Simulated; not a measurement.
**CH₁₃GaSi₂Sn₂: one molecule under many settings**

Aim: run CH₁₃GaSi₂Sn₂ under a spread of inputs, and see what each costs and gives.

The runs use an electronic-structure code, Gaussian basis; the settings change from run to run.

## Step 1: The molecule

The geometry comes from an earlier relaxation with PBE0-D4 in a triple-zeta def2 set; it is a stationary point, not always the lowest conformer. Sn takes a core potential in def2 sets; no spin-orbit term is included.

SMILES `[SiH3][SiH2][CH2][SnH2][SnH2][GaH2]`, 19 atoms, charge 0, spin multiplicity 1.

Atoms are counted from 1 here; the program's logs count them from 0.

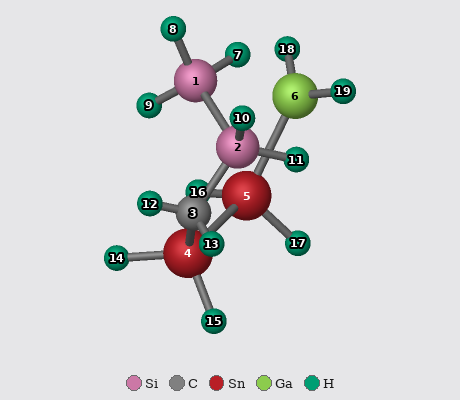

The geometry (silicon pink, carbon grey, tin red, gallium green, hydrogen teal); atoms are numbered from 1 in the order of the file.

Geometry (Å):

```xyz
19
CH13GaSi2Sn2
Si   -1.8088   -0.5806    0.7321
Si    0.3493   -1.1361    1.4875
C     1.2678   -1.9890    0.1166
Sn    1.5020   -0.7204   -1.6317
Sn    0.3465    1.8062   -1.3818
Ga   -1.0911    2.4664    0.7210
H    -2.1984    0.8611    1.0247
H    -2.8876   -1.3299    1.4313
H    -1.9814   -0.7473   -0.7353
H     0.1750   -1.9783    2.7060
H     1.0434    0.1162    1.8886
H     0.7457   -2.8931   -0.2041
H     2.2677   -2.2778    0.4493
H     0.8068   -1.5759   -2.9441
H     3.1866   -0.5979   -1.9182
H    -0.5459    2.0024   -2.8346
H     1.6701    2.8940   -1.5072
H    -2.4255    3.2538    0.4601
H    -0.4222    2.4264    2.1399
```

## Step 2: HSE06/def2-mTZVP

Options: charge +1, multiplicity 2, restricted open-shell orbitals, atoms shaken by 0.03 Å, finite nuclei, D3(BJ) with three-body dispersion.

File in.yaml:

```yaml
crystal:
  periodic: [false, false, false]
  atoms:
    - {symbol: Si, position_ang: [-1.801281, -0.556870, 0.685089]}
    - {symbol: Si, position_ang: [0.382679, -1.186606, 1.517342]}
    - {symbol: C, position_ang: [1.242675, -2.002337, 0.119103]}
    - {symbol: Sn, position_ang: [1.529237, -0.686594, -1.648416]}
    - {symbol: Sn, position_ang: [0.354504, 1.782659, -1.404739]}
    - {symbol: Ga, position_ang: [-1.118554, 2.466153, 0.728874]}
    - {symbol: H, position_ang: [-2.231702, 0.803401, 1.032309]}
    - {symbol: H, position_ang: [-2.862318, -1.333477, 1.480346]}
    - {symbol: H, position_ang: [-1.923369, -0.736054, -0.731146]}
    - {symbol: H, position_ang: [0.094875, -2.008684, 2.759118]}
    - {symbol: H, position_ang: [1.037999, 0.121907, 1.894649]}
    - {symbol: H, position_ang: [0.748058, -2.895457, -0.253614]}
    - {symbol: H, position_ang: [2.246759, -2.229909, 0.459780]}
    - {symbol: H, position_ang: [0.782815, -1.540948, -2.914694]}
    - {symbol: H, position_ang: [3.149820, -0.640257, -1.930990]}
    - {symbol: H, position_ang: [-0.529751, 2.031529, -2.818589]}
    - {symbol: H, position_ang: [1.638185, 2.934084, -1.512853]}
    - {symbol: H, position_ang: [-2.483006, 3.259053, 0.453191]}
    - {symbol: H, position_ang: [-0.426038, 2.416742, 2.129859]}
basis:
  gaussian: {orbitals: def2-mTZVP, nuclear_model: gaussian}
total_charge: 1
magnetization: {spin_polarized: false, initial_magnetization: 1}
hamiltonian: {xc: {name: HSE06}, dispersion: d3bjatm}
output: {forces: true}
```

Command:

```sh
dft run in.yaml --threads 4 --pin off --events-out ev --progress --plain --max-ram 66560MiB --backend cpu
```

What it wrote, cut to the lines that bear on the results:

```text
Functional definition: HSE06
  name "HSE06"
  cite "Heyd, Scuseria & Ernzerhof, J. Chem. Phys. 118, 8207 (2003) doi:10.1063/1.1564060"
  cite "Krukau, Vydrov, Izmaylov & Scuseria, J. Chem. Phys. 125, 224106 (2006) doi:10.1063/1.2404663"
  cite "Heyd & Scuseria, J. Chem. Phys. 120, 7274 (2004) doi:10.1063/1.1668634"
  cite "Ernzerhof & Perdew, J. Chem. Phys. 109, 3313 (1998) doi:10.1063/1.476928"
  cite "Perdew, Burke & Ernzerhof, Phys. Rev. Lett. 77, 3865 (1996) doi:10.1103/PhysRevLett.77.3865"
  parent pbe
[...]
  # The whole range is PBE's own exchange, as in plane waves. The composition of these papers is wPBEh.
[...]
2205 factors; integrals over basis functions are off by at most 1.0e-3 eV
219 factors; integrals over basis functions are off by at most 2.8e-7 eV
[...]
mean field -81020.52824207 eV, -2977.4494952095 hartree, gradient 1.7e-5 eV, S^2 0.750000; 9 other end points of the search recorded, 0 dependent functions left out
[...]
reference -81020.52831865 eV, -2977.4494980237 hartree; 61, 60 occupied and 149, 150 virtual orbitals, 2205 factors
Total energy: -81021.12042300 eV, -2977.4712574575 hartree
Atom 0 at    -1.801281    -0.556870     0.685089 Å, force     0.175287    -1.725819     1.751168 eV/Å
Atom 1 at     0.382679    -1.186606     1.517342 Å, force    -1.076485     0.698936     0.667930 eV/Å
Atom 2 at     1.242675    -2.002337     0.119103 Å, force     0.269082     0.685734    -0.757543 eV/Å
Atom 3 at     1.529237    -0.686594    -1.648416 Å, force    -0.595590    -2.050355     1.105242 eV/Å
Atom 4 at     0.354504     1.782659    -1.404739 Å, force     0.780171     0.686755    -0.940992 eV/Å
Atom 5 at    -1.118554     2.466153     0.728874 Å, force    -1.210206     0.097452     1.442434 eV/Å
Atom 6 at    -2.231702     0.803401     1.032309 Å, force    -0.089117     1.229106     0.006083 eV/Å
Atom 7 at    -2.862318    -1.333477     1.480346 Å, force     0.476564     0.368408    -0.549698 eV/Å
Atom 8 at    -1.923369    -0.736054    -0.731146 Å, force    -0.239734    -0.009741    -1.078641 eV/Å
Atom 9 at     0.094875    -2.008684     2.759118 Å, force     0.231852     0.250893    -0.454506 eV/Å
Atom 10 at     1.037999     0.121907     1.894649 Å, force     0.020125    -0.420658    -0.067167 eV/Å
Atom 11 at     0.748058    -2.895457    -0.253614 Å, force    -0.010313    -0.130145     0.053201 eV/Å
Atom 12 at     2.246759    -2.229909     0.459780 Å, force     0.351747    -0.289769    -0.089403 eV/Å
Atom 13 at     0.782815    -1.540948    -2.914694 Å, force    -0.282127     0.239687    -0.229676 eV/Å
Atom 14 at     3.149820    -0.640257    -1.930990 Å, force     0.964845     0.482482    -0.139369 eV/Å
Atom 15 at    -0.529751     2.031529    -2.818589 Å, force    -0.404784     0.112760    -0.205555 eV/Å
Atom 16 at     1.638185     2.934084    -1.512853 Å, force    -0.214873     0.047424     0.236000 eV/Å
Atom 17 at    -2.483006     3.259053     0.453191 Å, force     0.502394    -0.208544    -0.532155 eV/Å
Atom 18 at    -0.426038     2.416742     2.129859 Å, force     0.351163    -0.064608    -0.217352 eV/Å
Dipole moment:    -0.184694    -0.046677     0.255568 e Å
```

Wall time 37 s (4 threads of AMD EPYC 7R13, shared host); peak memory 1.5 GiB.

Largest force 2.465 eV/Å.

## Step 3: PBEsol/ANO-RCC-VTZP

Options: a point charge of -1.00 e beside it, high accuracy.

File in.yaml:

```yaml
crystal:
  periodic: [false, false, false]
  atoms:
    - {symbol: Si, position_ang: [-1.808822, -0.580627, 0.732052]}
    - {symbol: Si, position_ang: [0.349335, -1.136054, 1.487530]}
    - {symbol: C, position_ang: [1.267775, -1.988956, 0.116599]}
    - {symbol: Sn, position_ang: [1.501989, -0.720445, -1.631671]}
    - {symbol: Sn, position_ang: [0.346529, 1.806192, -1.381758]}
    - {symbol: Ga, position_ang: [-1.091068, 2.466403, 0.720996]}
    - {symbol: H, position_ang: [-2.198397, 0.861135, 1.024735]}
    - {symbol: H, position_ang: [-2.887617, -1.329892, 1.431300]}
    - {symbol: H, position_ang: [-1.981389, -0.747320, -0.735317]}
    - {symbol: H, position_ang: [0.175025, -1.978315, 2.706029]}
    - {symbol: H, position_ang: [1.043370, 0.116157, 1.888574]}
    - {symbol: H, position_ang: [0.745703, -2.893129, -0.204133]}
    - {symbol: H, position_ang: [2.267708, -2.277769, 0.449267]}
    - {symbol: H, position_ang: [0.806836, -1.575946, -2.944145]}
    - {symbol: H, position_ang: [3.186602, -0.597941, -1.918189]}
    - {symbol: H, position_ang: [-0.545930, 2.002397, -2.834572]}
    - {symbol: H, position_ang: [1.670112, 2.893953, -1.507208]}
    - {symbol: H, position_ang: [-2.425534, 3.253775, 0.460062]}
    - {symbol: H, position_ang: [-0.422226, 2.426392, 2.139858]}
basis:
  gaussian: {orbitals: ANO-RCC-VTZP, point_charges: [{charge: -1.00, position_ang: [5.766, -0.890, -0.935]}]}
hamiltonian: {xc: {name: PBEsol}}
accuracy: high
output: {forces: true}
```

Command:

```sh
dft run in.yaml --threads 4 --pin off --events-out ev --progress --plain --max-ram 66560MiB --backend cuda --devices 0, --max-vram 37GiB
```

What it wrote, cut to the lines that bear on the results:

```text
Functional definition: PBEsol
  name "PBEsol"
  cite "Perdew et al., Phys. Rev. Lett. 100, 136406 (2008) doi:10.1103/PhysRevLett.100.136406"
  cite "Perdew, Burke & Ernzerhof, Phys. Rev. Lett. 77, 3865 (1996) doi:10.1103/PhysRevLett.77.3865"
  parent pbesol
[...]
8694 factors; integrals over basis functions are off by at most 4.9e-9 eV
[...]
mean field -405805.84379398 eV, -14913.0896943483 hartree, gradient 4.1e-8 eV, S^2 0.000000; 0 other end points of the search recorded, 0 dependent functions left out
[...]
reference -405805.84380606 eV, -14913.0896947923 hartree; 89, 89 occupied and 370, 370 virtual orbitals, 8694 factors
Total energy: -405805.84380606 eV, -14913.0896947923 hartree
Relativity: scalar
Atom 0 at    -1.808822    -0.580627     0.732052 Å, force     0.466298    -0.009251     0.037823 eV/Å
[...]
Atom 9 at     0.175025    -1.978315     2.706029 Å, force    -0.082961    -0.119822     0.246285 eV/Å
Atom 10 at     1.043370     0.116157     1.888574 Å, force     0.030970     0.201435     0.086129 eV/Å
Atom 11 at     0.745703    -2.893129    -0.204133 Å, force    -0.176377    -0.235312    -0.096820 eV/Å
Atom 12 at     2.267708    -2.277769     0.449267 Å, force     0.346707     0.039762     0.018555 eV/Å
Atom 13 at     0.806836    -1.575946    -2.944145 Å, force    -0.247209    -0.058136    -0.099342 eV/Å
Atom 14 at     3.186602    -0.597941    -1.918189 Å, force     0.074204     0.061070     0.081625 eV/Å
Atom 15 at    -0.545930     2.002397    -2.834572 Å, force    -0.134754     0.094509    -0.108056 eV/Å
Atom 16 at     1.670112     2.893953    -1.507208 Å, force     0.018153     0.089772     0.010975 eV/Å
Atom 17 at    -2.425534     3.253775     0.460062 Å, force     0.010306    -0.040030     0.078129 eV/Å
Atom 18 at    -0.422226     2.426392     2.139858 Å, force    -0.104790     0.003947    -0.083783 eV/Å
Dipole moment:     0.858887    -0.663020    -0.020114 e Å
```

Wall time 2.4 min (1 × H100 (card shared with other runs) with 4 threads of AMD EPYC 7R13, shared host); peak host memory 3.2 GiB.

Largest force 0.626 eV/Å, dipole 5.21 D.

## Step 4: LC-wPBE/x2c-TZVPPall

Options: charge +1, multiplicity 2.

in.yaml: that of step 3 with these lines changed.

```diff
@@ -23,5 +23,5 @@
 basis:
-  gaussian: {orbitals: ANO-RCC-VTZP, point_charges: [{charge: -1.00, position_ang: [5.766, -0.890, -0.935]}]}
-hamiltonian: {xc: {name: PBEsol}}
-accuracy: high
-output: {forces: true}
+  gaussian: {orbitals: x2c-TZVPPall}
+total_charge: 1
+magnetization: {spin_polarized: true, initial_magnetization: 1}
+hamiltonian: {xc: {name: LC-wPBE}}
```

The command is unchanged.

What it wrote, cut to the lines that bear on the results:

```text
Functional definition: LC-wPBE
  name "LC-wPBE"
  cite "Vydrov & Scuseria, J. Chem. Phys. 125, 234109 (2006) doi:10.1063/1.2409292"
  cite "Heyd & Scuseria, J. Chem. Phys. 120, 7274 (2004) doi:10.1063/1.1668634"
  cite "Ernzerhof & Perdew, J. Chem. Phys. 109, 3313 (1998) doi:10.1063/1.476928"
  cite "Perdew, Burke & Ernzerhof, Phys. Rev. Lett. 77, 3865 (1996) doi:10.1103/PhysRevLett.77.3865"
  parent pbe
[...]
3049 factors; their error is unknown
894 factors; integrals over basis functions are off by at most 2.2e-5 eV
[...]
mean field -406039.71180137 eV, -14921.6841850988 hartree, gradient 2.5e-5 eV, S^2 0.772675; 2 other end points of the search recorded, 0 dependent functions left out
reference -406039.71180139 eV, -14921.6841850992 hartree; 89, 88 occupied and 376, 377 virtual orbitals, 3049 factors
Total energy: -406039.71180139 eV, -14921.6841850992 hartree
Relativity: scalar
```

It took 14 s on 1 × H100 (card shared with other runs) with 4 threads of AMD EPYC 7R13, shared host.

⟨S²⟩ 0.773.

## Step 5: wB97M-V/def2-TZVPP

Set apart from the defaults: unrestricted orbitals, high accuracy.

in.yaml: that of step 4 with these lines changed.

```diff
@@ -23,5 +23,5 @@
 basis:
-  gaussian: {orbitals: x2c-TZVPPall}
-total_charge: 1
-magnetization: {spin_polarized: true, initial_magnetization: 1}
-hamiltonian: {xc: {name: LC-wPBE}}
+  gaussian: {orbitals: def2-TZVPP}
+magnetization: {spin_polarized: true, initial_magnetization: 0}
+hamiltonian: {xc: {name: wB97M-V}}
+accuracy: high
```

Launched as before.

What it wrote, cut to the lines that bear on the results:

```text
Functional definition: wB97M-V
  name "wB97M-V"
  cite "Mardirossian & Head-Gordon, J. Chem. Phys. 144, 214110 (2016) doi:10.1063/1.4952647"
  cite "Becke, J. Chem. Phys. 107, 8554 (1997) doi:10.1063/1.475007"
  cite "Vydrov & Van Voorhis, J. Chem. Phys. 133, 244103 (2010) doi:10.1063/1.3521275"
  # Of w^i u^j: cxij and so on, Table III.
[...]
  gx(w, u) = 1 - cx + cx01*u + cx10*w
  gss(w, u) = css00 + css04*u^4 + css10*w + css20*w^2 + css43*w^4*u^3
  gos(w, u) = cos00 + cos10*w + (cos20 + cos21*u)*w^2 + (cos60 + cos61*u)*w^6
[...]
      + integral(e_c_pw_mod_opposite_spin*gos(b97_w_opposite, b97_u_opposite)) + vv10(b, c)
8193 factors; integrals over basis functions are off by at most 1.7e-7 eV
1011 factors; integrals over basis functions are off by at most 2.1e-9 eV
[...]
mean field -81037.76977115 eV, -2978.0831097167 hartree, gradient 6.4e-8 eV, S^2 0.000000; 0 other end points of the search recorded, 0 dependent functions left out
reference -81037.76977942 eV, -2978.0831100205 hartree; 61, 61 occupied and 384, 384 virtual orbitals, 8193 factors
Total energy: -81037.76977942 eV, -2978.0831100205 hartree
```

Run time: 25 s. Hardware: 1 × H100 (card shared with other runs) with 4 threads of AMD EPYC 7R13, shared host; peak host memory 3.2 GiB.

⟨S²⟩ 0.000.

(Continued in part 2 of 2.)
